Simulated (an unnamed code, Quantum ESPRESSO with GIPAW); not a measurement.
# ¹⁷O MAS NMR of SiO₂ at two fields

SiO₂ in the orthorhombic space group Ama2. Shieldings were computed by the GIPAW method with PBEsol in Quantum ESPRESSO, after the atoms had been relaxed in the given cell. The field gradients at the nuclei come from a PBEsol calculation by the unnamed code on the same atoms. ¹⁷O has spin 5/2. Drawn is its central transition under fast spinning, to second order in the quadrupolar coupling, with 2.2 ppm of broadening; dotted lines mark the isotropic shifts.

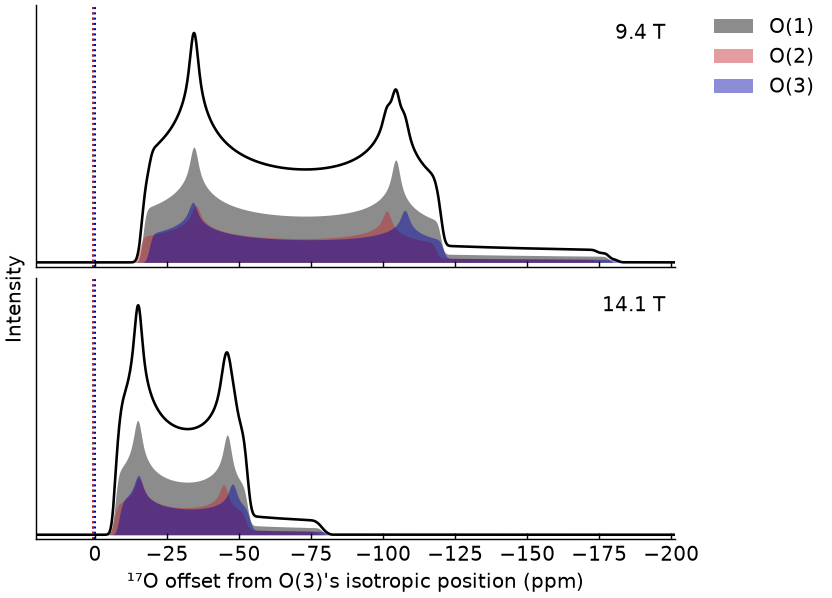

```
site                       neighbours  atoms in the computed cell  offset (ppm)  C_Q (MHz)     η
O(1)  the bridge Si–O–Si (angle 145°)                           4           0.8       5.92  0.17
O(2)  the bridge Si–O–Si (angle 143°)                           2           0.6       5.84  0.20
O(3)  the bridge Si–O–Si (angle 147°)                           2           0.0       5.96  0.15
```

Each site gives one such line: its steps and horns come from crystallites in all orientations, not from several sites. In silica, couplings of ¹⁷O computed this way come out about a tenth above measured ones. The second-order effect pulls the line to the right of its isotropic position, the centre of gravity of O(3) by 72.9 ppm at 9.4 T and by 32.4 ppm at 14.1 T. In ppm it falls with the square of the field, so the width shrinks by the same factor, 2.2. SiO₂ normally takes another structure (P3₁21).

Wall times in the study that this comes from, which may hold more runs than are used here (PBEsol, SiO2, 12 atoms, k-mesh 2×4×4), on shared hosts:

| program | run | cutoff | hardware | wall time |
| --- | --- | --- | --- | --- |
| unnamed code | SCF and fields at the nuclei | 420 eV | 4 threads of Arm Neoverse V2 | 2.5 s |

Each time is that of one step. Some steps read the files of earlier runs, which need not all be listed here.

[This study's Quantum ESPRESSO runs used a patched development version (8.0dev).]
